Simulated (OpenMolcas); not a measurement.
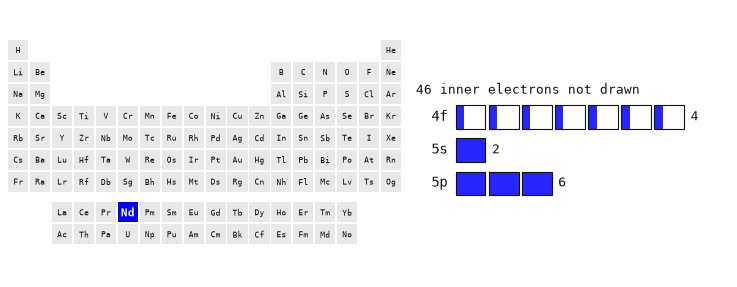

*Left, the place of neodymium in the periodic table; right, the outer shells of the leading configuration of the lowest level: a box for each of the 2l + 1 orbitals, shaded by the share of the shell that is filled, with the electron count at the right.*

# Nd²⁺: multiconfigurational calculation (part 1 of 2)

- system: Nd²⁺, among 2 point charges of −2 e at 3.13 Å, linear (D∞h), whose field is part of the energies.
- method: state-averaged CASSCF, active space 4 electrons in the shell 4f, basis ANO-RCC-VDZP, DKH2 scalar Hamiltonian, spin-orbit coupling by RASSI with atomic mean-field integrals (OpenMolcas)

**The input**
```
&GATEWAY
Coord
1

Nd 0.0 0.0 0.0
Basis=ANO-RCC-VDZP
Group=XYZ
NoMove
AngMom=0.0 0.0 0.0
AMFI
XField
1 Angstrom 0
0.000000 0.000000 3.130000 -2.000000
&SEWARD
&RASSCF
FileOrb=start.orb
Symmetry=1
Spin=5
nActEl=4 0 0
Inactive=15 12
Ras2=0 7
CIRoot=35 35 1
SDav=35
CIMx=300
Iter=120 100
PrWF=0.3
OrbListing=Nothing
MaxOrb=0
>>> COPY $Project.JobIph JOB001
&RASSCF
FileOrb=start.orb
Symmetry=1
Spin=3
nActEl=4 0 0
Inactive=15 12
Ras2=0 7
CIRoot=162 162 1
SDav=210
CIMx=300
Iter=120 100
PrWF=0.3
OrbListing=Nothing
MaxOrb=0
CIOnly
>>> COPY $Project.JobIph JOB002
&RASSCF
FileOrb=start.orb
Symmetry=1
Spin=1
nActEl=4 0 0
Inactive=15 12
Ras2=0 7
CIRoot=162 162 1
SDav=196
CIMx=300
Iter=120 100
PrWF=0.3
OrbListing=Nothing
MaxOrb=0
CIOnly
>>> COPY $Project.JobIph JOB003
&RASSI
NrOfJobIphs=3 33 106 31
1 2 3 4 5 6 7 8 9 10 11 12 13 14 15 16 17 18 19 20 21 22 23 24 25 26 27
28 29 30 31 32 33
1 2 3 4 5 6 7 8 9 10 11 12 13 14 15 16 17 18 19 20 21 22 23 24 25 26 27
28 29 30 31 32 33 34 35 36 37 38 39 40 41 42 43 44 45 46 47 48 49 50 51
52 53 54 55 56 57 58 59 60 61 62 63 64 65 66 67 68 69 70 71 72 73 74 75
76 77 78 79 80 81 82 83 84 85 86 87 88 89 90 91 92 93 94 95 96 97 98 99
100 101 102 103 104 105 106
1 2 3 4 5 6 7 8 9 10 11 12 13 14 15 16 17 18 19 20 21 22 23 24 25 26 27
28 29 30 31
IphNames
JOB001
JOB002
JOB003
EJob
SpinOrbit
DIPRint=1.0
SOCoupling=1000.0
Subsets=2
Property=9
'ANGMOM' 1 'ANGMOM' 2 'ANGMOM' 3 'MLTPL  1' 1 'MLTPL  1' 2 'MLTPL  1' 3
'AMFI' 1 'AMFI' 2 'AMFI' 3
SOProperty=3
'ANGMOM' 1 'ANGMOM' 2 'ANGMOM' 3
```

The file start.orb holds starting orbitals from an earlier step. A driver script formed the levels outside the program, from RASSI's spin-orbit matrix and the active-space energies, averaged over the components of each term or state.

Hardware: 1 thread of AMD EPYC (Zen 5), 128 GiB of memory available, shared host.

Run as:
```bash
OMP_NUM_THREADS=1 MOLCAS_MEM=2252 MOLCAS_PROJECT=a pymolcas a.inp > a.log  # once for each step of the input, in one work folder
```

**The program's output (extracts)**
```
--- SEWARD ---
Basis set label: ND.ANO-RCC...7S6P4D2F1G.

      Electronic valence basis set:
      ------------------
      Associated Effective Charge  60.000000 au
      Associated Actual Charge     60.000000 au
      Nuclear Model: Point charge

      Shell  nPrim  nBasis  Cartesian Spherical Contaminant
         s      25       7        X
         p      22       6        X
         d      15       4                 X
         f      11       2                 X
         g       4       1                 X
                  Relativistic Douglas-Kroll-Hess integrals:
                    - DKH order of Hamiltonian: 2
                    - DKH order of Properties : 0
                  Atomic mean-field integrals
--- RASSCF ---
Wave function specifications:
      -----------------------------

      Number of closed shell electrons          54
      Number of electrons in active shells       4
      Max number of holes in RAS1 space          0
      Max nr of electrons in RAS3 space          0
      Number of inactive orbitals               27
      Number of active orbitals                  7
      Number of secondary orbitals              34
      Spin quantum number                      2.0
      State symmetry                             1
Orbital specifications:
      -----------------------

      Symmetry species                           1   2
                                                ag  au
      Frozen orbitals                            0   0
      Inactive orbitals                         15  12
      Active orbitals                            0   7
      RAS1 orbitals                              0   0
      RAS2 orbitals                              0   7
      RAS3 orbitals                              0   0
      Secondary orbitals                        21  13
      Deleted orbitals                           0   0
      Number of basis functions                 36  32
      Number of CSFs                            35
      Number of root(s) required                35
      Iter CI   SX   CI       RASSCF       Energy    max ROT     max BLB   max BLB  Level Ln srch  Step   QN
          iter iter root      energy       change     param      element    value   shift minimum  type update
 Nr of preliminary CI iterations:   1
      Total energies have been shifted. Add                -9000.00 au
        1   1    7    0  -616.74997941    0.00E+00  -3.84E-02   12  29 2  6.58E-02*  0.76   0.00    SX    NO
        2   1    7    0  -616.76207641   -1.21E-02* -7.63E-03   12  22 2  2.78E-02*  0.67   0.00    SX    NO
        3   1    7    0  -616.76351699   -1.44E-03*  4.24E-03   12  22 2  8.20E-03*  0.69   0.00    SX    NO
        4   1    7    0  -616.76373308   -2.16E-04* -1.42E-03   12  22 2  5.78E-03*  0.68   0.00    SX    NO
        5   1    6    0  -616.76377001   -3.69E-05*  1.25E-03   12  22 2  2.11E-03*  0.69   1.08    QN   YES
        6   1    6    0  -616.76377856   -8.55E-06*  5.21E-04   12  22 2  4.41E-04*  0.69   1.29    QN   YES
        7   1    5    0  -616.76377916   -6.00E-07*  1.01E-04   12  29 2 -1.15E-04*  0.69   1.07    QN   YES
        8   1    4    0  -616.76377918   -2.12E-08*  5.27E-05   15  20 1 -4.08E-05   0.69   1.50    QN   YES
        9   1    4    0  -616.76377919   -3.74E-09   5.08E-06   12  22 2 -8.95E-06   0.69   1.06    QN   YES
      Convergence after  9 iterations
       10   1    4    0  -616.76377919   -1.00E-10   5.08E-06   12  29 2  2.98E-06   0.69   1.06    QN   YES
      Natural orbitals and occupation numbers for root  1
      sym 2:   0.750121   0.315817   0.834186   0.199753   0.315817   0.750121   0.834186
      Natural orbitals and occupation numbers for root  2
      sym 2:   0.965408   0.413899   0.410469   0.204733   0.586101   0.795267   0.624123
      Natural orbitals and occupation numbers for root  3
      sym 2:   0.204733   0.965408   0.413899   0.586101   0.795267   0.624123   0.410469
::    RASSCF root number  1 Total energy:  -9616.82599183
::    RASSCF root number  2 Total energy:  -9616.82588741
::    RASSCF root number  3 Total energy:  -9616.82588741
::    RASSCF root number  4 Total energy:  -9616.82559064
::    RASSCF root number  5 Total energy:  -9616.82559064
::    RASSCF root number  6 Total energy:  -9616.82513325
::    RASSCF root number  7 Total energy:  -9616.82513325
::    RASSCF root number  8 Total energy:  -9616.82450419
::    RASSCF root number  9 Total energy:  -9616.82450419
::    RASSCF root number 10 Total energy:  -9616.82356448
::    RASSCF root number 11 Total energy:  -9616.82356448
::    RASSCF root number 12 Total energy:  -9616.82197268
::    RASSCF root number 13 Total energy:  -9616.82197268
::    RASSCF root number 14 Total energy:  -9616.76682766
::    RASSCF root number 15 Total energy:  -9616.76682766
::    RASSCF root number 16 Total energy:  -9616.76494806
::    RASSCF root number 17 Total energy:  -9616.76494806
::    RASSCF root number 18 Total energy:  -9616.76399938
::    RASSCF root number 19 Total energy:  -9616.76275609
::    RASSCF root number 20 Total energy:  -9616.76275609
::    RASSCF root number 21 Total energy:  -9616.76176875
::    RASSCF root number 22 Total energy:  -9616.72957136
::    RASSCF root number 23 Total energy:  -9616.72931390
::    RASSCF root number 24 Total energy:  -9616.72931390
::    RASSCF root number 25 Total energy:  -9616.72914111
::    RASSCF root number 26 Total energy:  -9616.72914111
::    RASSCF root number 27 Total energy:  -9616.72818501
::    RASSCF root number 28 Total energy:  -9616.72818501
::    RASSCF root number 29 Total energy:  -9616.72768916
::    RASSCF root number 30 Total energy:  -9616.72768916
--- RASSCF ---
Wave function specifications:
      -----------------------------

      Number of closed shell electrons          54
      Number of electrons in active shells       4
      Max number of holes in RAS1 space          0
      Max nr of electrons in RAS3 space          0
      Number of inactive orbitals               27
      Number of active orbitals                  7
      Number of secondary orbitals              34
      Spin quantum number                      1.0
      State symmetry                             1
Orbital specifications:
      -----------------------

      Symmetry species                           1   2
                                                ag  au
      Frozen orbitals                            0   0
      Inactive orbitals                         15  12
      Active orbitals                            0   7
      RAS1 orbitals                              0   0
      RAS2 orbitals                              0   7
      RAS3 orbitals                              0   0
      Secondary orbitals                        21  13
      Deleted orbitals                           0   0
      Number of basis functions                 36  32
      Number of CSFs                           210
      Number of root(s) required               162
      Iter CI   SX   CI       RASSCF       Energy    max ROT     max BLB   max BLB  Level Ln srch  Step   QN
          iter iter root      energy       change     param      element    value   shift minimum  type update
 Nr of preliminary CI iterations:   1
        1   1    0    0 -9616.68196368    0.00E+00   0.00E+00   13  26 2 -5.93E-03*  0.00   0.00    SX    NO
      Natural orbitals and occupation numbers for root  1
      sym 2:   0.615202   0.496469   0.580035   0.615202   0.496469   0.616588   0.580035
      Natural orbitals and occupation numbers for root  2
      sym 2:   0.615202   0.496469   0.580035   0.615202   0.496469   0.616588   0.580035
      Natural orbitals and occupation numbers for root  3
      sym 2:   0.619961   0.535821   0.619961   0.450283   0.535821   0.619076   0.619076
::    RASSCF root number  1 Total energy:  -9616.75376186
::    RASSCF root number  2 Total energy:  -9616.75376186
::    RASSCF root number  3 Total energy:  -9616.75341254
::    RASSCF root number  4 Total energy:  -9616.75341254
::    RASSCF root number  5 Total energy:  -9616.75310322
::    RASSCF root number  6 Total energy:  -9616.75310322
::    RASSCF root number  7 Total energy:  -9616.75282455
::    RASSCF root number  8 Total energy:  -9616.75282455
::    RASSCF root number  9 Total energy:  -9616.75259510
::    RASSCF root number 10 Total energy:  -9616.75259510
::    RASSCF root number 11 Total energy:  -9616.75243098
::    RASSCF root number 12 Total energy:  -9616.75243098
::    RASSCF root number 13 Total energy:  -9616.75233597
::    RASSCF root number 14 Total energy:  -9616.75233597
::    RASSCF root number 15 Total energy:  -9616.75230536
::    RASSCF root number 16 Total energy:  -9616.73490745
::    RASSCF root number 17 Total energy:  -9616.73477762
::    RASSCF root number 18 Total energy:  -9616.73477762
::    RASSCF root number 19 Total energy:  -9616.73434378
::    RASSCF root number 20 Total energy:  -9616.73434378
::    RASSCF root number 21 Total energy:  -9616.73347061
::    RASSCF root number 22 Total energy:  -9616.73347061
::    RASSCF root number 23 Total energy:  -9616.73180710
::    RASSCF root number 24 Total energy:  -9616.73180710
::    RASSCF root number 25 Total energy:  -9616.72884648
::    RASSCF root number 26 Total energy:  -9616.72884648
::    RASSCF root number 27 Total energy:  -9616.72773749
::    RASSCF root number 28 Total energy:  -9616.72773749
::    RASSCF root number 29 Total energy:  -9616.72733640
::    RASSCF root number 30 Total energy:  -9616.72707827
--- RASSCF ---
Wave function specifications:
      -----------------------------

      Number of closed shell electrons          54
      Number of electrons in active shells       4
      Max number of holes in RAS1 space          0
      Max nr of electrons in RAS3 space          0
      Number of inactive orbitals               27
      Number of active orbitals                  7
      Number of secondary orbitals              34
      Spin quantum number                      0.0
      State symmetry                             1
Orbital specifications:
      -----------------------

      Symmetry species                           1   2
                                                ag  au
      Frozen orbitals                            0   0
      Inactive orbitals                         15  12
      Active orbitals                            0   7
      RAS1 orbitals                              0   0
      RAS2 orbitals                              0   7
      RAS3 orbitals                              0   0
      Secondary orbitals                        21  13
      Deleted orbitals                           0   0
      Number of basis functions                 36  32
      Number of CSFs                           196
      Number of root(s) required               162
      Iter CI   SX   CI       RASSCF       Energy    max ROT     max BLB   max BLB  Level Ln srch  Step   QN
          iter iter root      energy       change     param      element    value   shift minimum  type update
 Nr of preliminary CI iterations:   1
        1   1    0    0 -9616.62117118    0.00E+00   0.00E+00   13  26 2 -1.04E-02*  0.00   0.00    SX    NO
      Natural orbitals and occupation numbers for root  1
      sym 2:   0.782764   0.505694   0.782764   0.142442   0.640321   0.505694   0.640321
      Natural orbitals and occupation numbers for root  2
      sym 2:   0.782764   0.505694   0.782764   0.142442   0.640321   0.505694   0.640321
      Natural orbitals and occupation numbers for root  3
      sym 2:   0.684208   0.187594   0.883196   0.686600   0.187594   0.684208   0.686600
::    RASSCF root number  1 Total energy:  -9616.71327269
::    RASSCF root number  2 Total energy:  -9616.71327269
::    RASSCF root number  3 Total energy:  -9616.71149464
::    RASSCF root number  4 Total energy:  -9616.71149464
::    RASSCF root number  5 Total energy:  -9616.71012032
::    RASSCF root number  6 Total energy:  -9616.71012032
::    RASSCF root number  7 Total energy:  -9616.70897991
::    RASSCF root number  8 Total energy:  -9616.70897991
::    RASSCF root number  9 Total energy:  -9616.70801062
::    RASSCF root number 10 Total energy:  -9616.70801062
::    RASSCF root number 11 Total energy:  -9616.70720899
::    RASSCF root number 12 Total energy:  -9616.70720899
::    RASSCF root number 13 Total energy:  -9616.70660128
::    RASSCF root number 14 Total energy:  -9616.70660128
::    RASSCF root number 15 Total energy:  -9616.70622045
::    RASSCF root number 16 Total energy:  -9616.70622045
::    RASSCF root number 17 Total energy:  -9616.70609065
::    RASSCF root number 18 Total energy:  -9616.69739352
::    RASSCF root number 19 Total energy:  -9616.69646426
::    RASSCF root number 20 Total energy:  -9616.69646426
::    RASSCF root number 21 Total energy:  -9616.69479672
::    RASSCF root number 22 Total energy:  -9616.69479672
::    RASSCF root number 23 Total energy:  -9616.68788644
::    RASSCF root number 24 Total energy:  -9616.68771373
::    RASSCF root number 25 Total energy:  -9616.68771373
::    RASSCF root number 26 Total energy:  -9616.68695503
::    RASSCF root number 27 Total energy:  -9616.68695503
::    RASSCF root number 28 Total energy:  -9616.68520986
::    RASSCF root number 29 Total energy:  -9616.68520986
::    RASSCF root number 30 Total energy:  -9616.68171089
```

(Continued in part 2.) Outcome of the run: converged.

The OpenMolcas run behind this needed 38 s on one thread of AMD EPYC 9R45 (Zen 5). The machine was shared with other jobs, which can slow a run.
